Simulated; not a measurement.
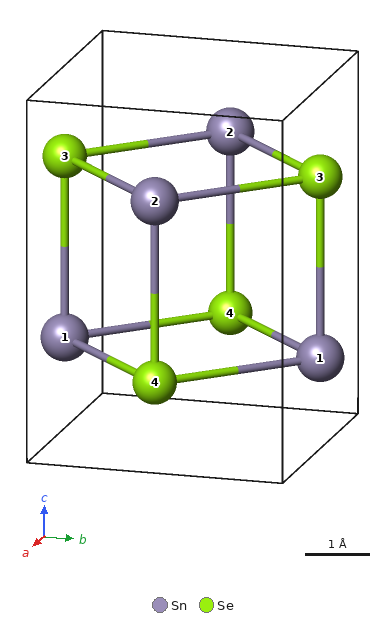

Figure 1. The structure (ball-and-stick view of the cell of the calculation, seen slightly off an axis; atoms are numbered from 1 in the order of the input).

Run report: SnSe, single-point calculation

System: SnSe (4 atoms in the cell).
Method: DFT, PBE, dispersion d3bj, plane waves, PAW, no spin polarisation.

The structure derives from a Materials Project entry. Figures and captions count atoms from 1; the log counts them from 0 in places.

The program's output:
```
Engine: dft, x86_64-unknown-linux-gnu
Pseudopotentials: kind: paw
Pseudopotential: Sn, paw, valence charge 14, recommended cutoff 420 eV (normal), Sn.paw
Pseudopotential: Se, paw, valence charge 16, recommended cutoff 420 eV (normal), Se.paw
Functional definition: PBE
  parameter kappa = 0.804
  parameter beta = 0.06672455060314922
  exchange = pbe_x(kappa = kappa, mu = beta*pi^2/3)
  correlation = pbe_c(beta = beta)
Crystal: 4 atoms, lattice volume = 106.437 Å³
Basis set: ecut = 420 eV, 2071 PW (Γ), exchange–correlation on 60×60×80 points (8 copies of the dense FFT grid, shifted against one another)
Bands: 36, of which v1, the nominal top of the filled ones, is band 30 counted from 1 (29 counted from 0)
Symmetry: 16 space group operations
Space group: P4/nmm (ITA 129), of the structure as read, at distance tolerance 4.7e-5 Å
k-points: 40 of 216
Non-local potential: Sn, projectors of the file, l = 0: 2, l = 1: 2, l = 2: 2, l = 3: 2
Non-local potential: Se, projectors of the file, l = 0: 2, l = 1: 2, l = 2: 3, l = 3: 1
PAW form: soft (Blöchl's): semilocal exchange-correlation on the pseudo side does not see the compensation charge
PAW one-centre angular grid: Sn, 590 points (default); XC on 64 Gauss nodes
PAW one-centre angular grid: Se, 590 points (default); XC on 64 Gauss nodes
Initial density: superposition of atomic densities (neutral atoms: chi_scale 0, normalization atom), corrected by the library's trained network
Initial wavefunctions: pseudopotential atomic-orbital guess
Functional: x = pbe(κ = 0.804, μ = 0.2195149727645171), c = pbe(β = 0.06672455060314922)
SCF iter   1: F=—  HF=-22989.737637 eV  |F-HF|=—  |Δ(HF+E_count)|=         —  Δρ=4.98e-4  dr2=1.66e-4  ethr=1.77e-3  ⟨swp⟩=6.7  Hψ=5694  notcnv=0
preconditioner: auto → Resta (q_TF=auto, 2.480 Å⁻¹)  ε∞=2.9  [insulator: Δε(μ)=0.396 eV  Ē_g=16.699 eV  σ=0.100 eV  W_gap=1.00  n_scr=28 (ndim 8)  ℏωp=22.8 eV  f_vac=0.013  D(μ)=0.00/eV (n_scr^D=0)  ε∞_Penn≈2.9]
SCF iter   2: F=—  HF=-22989.736264 eV  |F-HF|=—  |Δ(HF+E_count)|=   1.33e-3  S|Δr|=   1.01e-4  Δρ=3.69e-4  dr2=8.19e-5  ethr=2.77e-7  ⟨swp⟩=2.8  Hψ=3112  notcnv=0
SCF iter   3: F=—  HF=-22989.736334 eV  |F-HF|=—  |Δ(HF+E_count)|=   2.04e-5  S|Δr|=   2.35e-4  Δρ=2.24e-4  dr2=2.88e-5  ethr=1.36e-7  ⟨swp⟩=2.2  Hψ=2155  notcnv=0
SCF iter   4: F=—  HF=-22989.736481 eV  |F-HF|=—  |Δ(HF+E_count)|=   4.87e-5  S|Δr|=   2.54e-4  Δρ=5.35e-5  dr2=2.86e-6  ethr=4.80e-8  ⟨swp⟩=2.0  Hψ=2175  notcnv=0
SCF iter   5: F=—  HF=-22989.736481 eV  |F-HF|=—  |Δ(HF+E_count)|=   8.14e-7  S|Δr|=   1.12e-6  Δρ=3.20e-5  dr2=9.10e-7  ethr=4.77e-9  ⟨swp⟩=2.3  Hψ=1924  notcnv=0
SCF iter   6: F=—  HF=-22989.736471 eV  |F-HF|=—  |Δ(HF+E_count)|=   3.35e-7  S|Δr|=   2.65e-5  Δρ=1.09e-5  dr2=1.05e-7  ethr=1.52e-9  ⟨swp⟩=2.0  Hψ=2570  notcnv=0
SCF iter   7: F=-22989.736467 eV  HF=-22989.736467 eV  |F-HF|=7.47e-9  |Δ(HF+E_count)|=   7.57e-8  S|Δr|=   9.92e-6  Δρ=2.75e-6  dr2=5.49e-9  ethr=1.67e-10  ⟨swp⟩=7.7  Hψ=6180  notcnv=0
Mixer restart at iter 7: flushing history
SCF iter   8: F=—  HF=-22989.749042 eV  |F-HF|=—  |Δ(HF+E_count)|=         —  Δρ=1.41e-5  dr2=5.59e-8  ethr=9.15e-12  ⟨swp⟩=2.1  Hψ=2265  notcnv=0
SCF iter   9: F=-22989.749042 eV  HF=-22989.749042 eV  |F-HF|=3.96e-8  |Δ(HF+E_count)|=   1.54e-7  S|Δr|=   1.19e-8  Δρ=4.67e-6  dr2=3.86e-8  ethr=9.15e-12  ⟨swp⟩=5.2  Hψ=5483  notcnv=0
SCF 1 converged in 9 iterations: F = -22989.749042 eV  dr2 = 3.86e-8
  greatest PAW one-centre occupation: 1.000 electrons in one spin orbital (limit 2), on the Se atom at site 3 (counted from 0), in its partial waves of l = 2
```

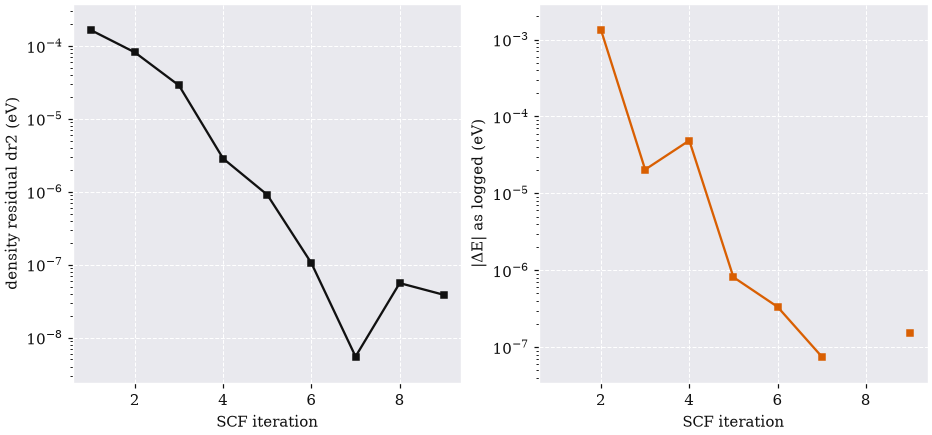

Figure 2. Convergence of the self-consistent field: density residual dr2 and size of the energy change against the SCF iteration. The residual comes down, with one marked jump up, by a factor of about 10, at step 8.

```
SCF converged after 9 iterations
Stability not checked: this state was not tested for a lower state beside it, because cold or Methfessel-Paxton smearing, or corrected tetrahedra, fill the levels in a way that the test cannot read (fill_not_monotonic; see scf.lower_state_search)
Free energy (F): -22989.749042 eV
F+E_penalty+E_count: -22989.749043 eV  (lagrangian_ev)
Harris-Foulkes:  -22989.749042 eV  (|F-HF|=3.96e-8)
Internal energy: -22989.749042 eV  (E = F + TS)
E sigma→0 (E₀):  -22989.749042 eV
Fermi energy:    9.659995 eV
Smearing:        width narrowed from 0.1000 eV (input) to 0.0535 eV after iteration 7, whose occupations did not sum to the number of electrons (Fermi level in a gap)
Step filling:    the computed levels leave a gap of 0.3969 eV = 7.4 smearing widths at the electron count; against every level under it full and every level over it empty, smearing changes F+E_penalty+E_count by +6.07e-9 meV and its σ→0 estimate by -9.12e-7 meV
--- Per-component energies (eV) ---
  E_band       = -934.081331
  E_kinetic    = 607.655856
  E_local      = -6566.783860  (includes V_loc(G=0)·N_el)
  E_nonlocal   = -1257.005605
  E_hartree    = 3466.811619
  E_xc         = -975.832774
  E_vxc        = -390.554211  (∫ρ·V_xc dr)
  E_paw        = -12088.022895  (= ΣΔE_a)
  E_vpaw       = -261.001898  (= ΣTr[D̂ρ^β])
  E_aug_tail   = -0.001257  (compensation charges beyond the density's cutoff)
  E_ewald      = -6175.120381
  E_disp       = -1.449746  (pairwise vdW)
  E_smearing   = 0.000000  (= −TS)
  E_closure    = 0.000000  (closes the sum)
  E_count      = -0.000001  (occupations off the electron count; not in F)
  Σ components = -22989.749042   (vs F -22989.749042, Δ=0.00e0)
--- Forces (eV/Å), atoms counted from 1 ---
  atom   1  Sn     0.00000000     0.00000000    -0.00070422
  atom   2  Sn     0.00000000     0.00000000     0.00070422
  atom   3  Se     0.00000000     0.00000000     0.00048832
  atom   4  Se     0.00000000     0.00000000    -0.00048832
  max |Σ_I F_I| component: 0.00e0 eV/Å
--- Stress (GPa, compression-positive) ---
       -0.000201       0.000000       0.000000
        0.000000      -0.000201       0.000000
        0.000000       0.000000       0.000790
  P = ⅓ Tr σ = 0.0001 GPa (0.001 kbar)
--- Band table (eV; the first three rows and the last of 40) ---
  k-point 0: bands = ["-38.3042", "-38.3041", "-38.3024", "-38.3024", "-38.3024", "-38.3023", "-38.3010", "-38.3010", "-38.3009", "-38.3009", "-12.1947", "-12.1694", "-12.1634", "-12.1634", "-12.1622", "-12.1621", "-12.1608", "-12.1525", "-12.1440", "-12.1440", "-4.6007", "-3.3175", "3.4325", "3.8013", "4.4532", "5.6861", "5.6861", "7.1764", "7.1764", "7.1771", "12.3858", "13.8518", "13.8534", "13.8534", "14.9274", "14.9274"]
  k-point 1: bands = ["-38.3042", "-38.3041", "-38.3024", "-38.3024", "-38.3024", "-38.3023", "-38.3010", "-38.3010", "-38.3009", "-38.3009", "-12.1918", "-12.1689", "-12.1636", "-12.1627", "-12.1621", "-12.1621", "-12.1603", "-12.1530", "-12.1453", "-12.1453", "-4.5322", "-3.4257", "2.9730", "4.0784", "4.6952", "5.7689", "5.7689", "7.0539", "7.0539", "7.7390", "12.4896", "12.6530", "13.7539", "13.7539", "14.7645", "14.7645"]
  k-point 2: bands = ["-38.3042", "-38.3041", "-38.3024", "-38.3024", "-38.3023", "-38.3023", "-38.3010", "-38.3010", "-38.3009", "-38.3009", "-12.1845", "-12.1682", "-12.1676", "-12.1640", "-12.1587", "-12.1587", "-12.1587", "-12.1546", "-12.1490", "-12.1490", "-4.3347", "-3.7014", "2.7908", "3.4502", "6.0046", "6.0046", "6.1115", "6.7401", "6.7401", "8.5892", "11.0877", "12.7997", "13.2615", "13.7554", "13.7554", "14.0023"]
  k-point 39: bands = ["-38.3042", "-38.3042", "-38.3023", "-38.3023", "-38.3022", "-38.3022", "-38.3010", "-38.3010", "-38.3010", "-38.3010", "-12.1832", "-12.1832", "-12.1612", "-12.1612", "-12.1576", "-12.1576", "-12.1575", "-12.1575", "-12.1428", "-12.1428", "-3.2878", "-3.2878", "2.4650", "2.4650", "4.5848", "4.5848", "4.5875", "4.5875", "8.6362", "8.6362", "10.9552", "10.9552", "14.2546", "14.2546", "14.2554", "14.2554"]
```

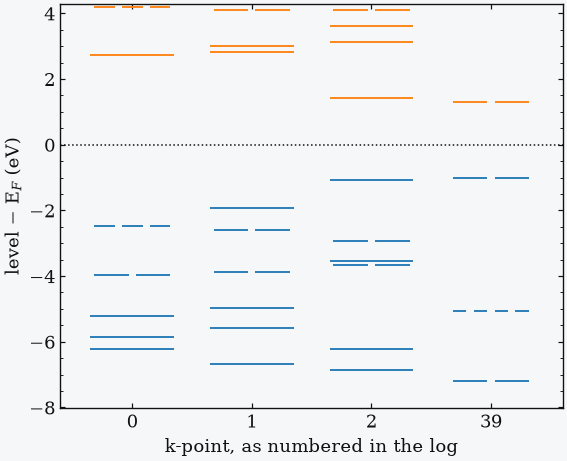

Figure 3. Kohn–Sham levels near the Fermi level (dotted) at the few k-points that the log prints; levels within 0.02 eV of each other stand side by side. Among these points the highest filled and lowest empty levels are 2.32 eV apart; the gap on the full mesh, 0.40 eV, has an edge at a point that isn't printed.

This output came from the following input.

Input:
```yaml
crystal:
  lattice:
    - [4.22201079, 0.0, 0.0]
    - [0.0, 4.22201079, 0.0]
    - [0.0, 0.0, 5.9710971952]
  atoms:
    - { symbol: Sn, position: [0.5, 0.0, 0.2500887193] }
    - { symbol: Sn, position: [0.0, 0.5, 0.7499112807] }
    - { symbol: Se, position: [0.5, 0.0, 0.7499351871] }
    - { symbol: Se, position: [0.0, 0.5, 0.2500648129] }
basis:
  ecutwfc: 420
kpoints:
  mp_grid: { grid: [6, 6, 6] }
hamiltonian:
  xc: pbe
  dispersion: d3bj
scf:
  occupations: { method: cold, width: 0.1 }
output:
  forces: true
  eigenvalues: true
  stress: true
```

Run as:
```bash
dft run input.yaml --threads 1 --pin off --max-ram 2560MiB --backend cpu --events-out ev --progress --plain --runs-dir out
```

Key numbers:

| quantity | value |
| --- | --- |
| outcome | converged |
| space group (tolerance 0.01 Å) | Fm-3m (225) |
| electrons treated | 60 |
| free energy | −22989.7490 eV |
| Fermi energy | 9.660 eV |
| gap on the k-point mesh | 0.40 eV |
| pressure | 0.00 GPa |
| largest force (length of the vector) | 0.001 eV/Å |
| hardware | 1 thread of AMD EPYC (Zen 3), 32 GiB of memory available, shared host |
| wall time | 7.5 s |
| peak memory | 0.47 GiB |

Remarks:

Settings chosen away from the usual ones: scf.occupations.method set to cold (from gaussian); scf.occupations.width set to 0.1 (from 0.02).
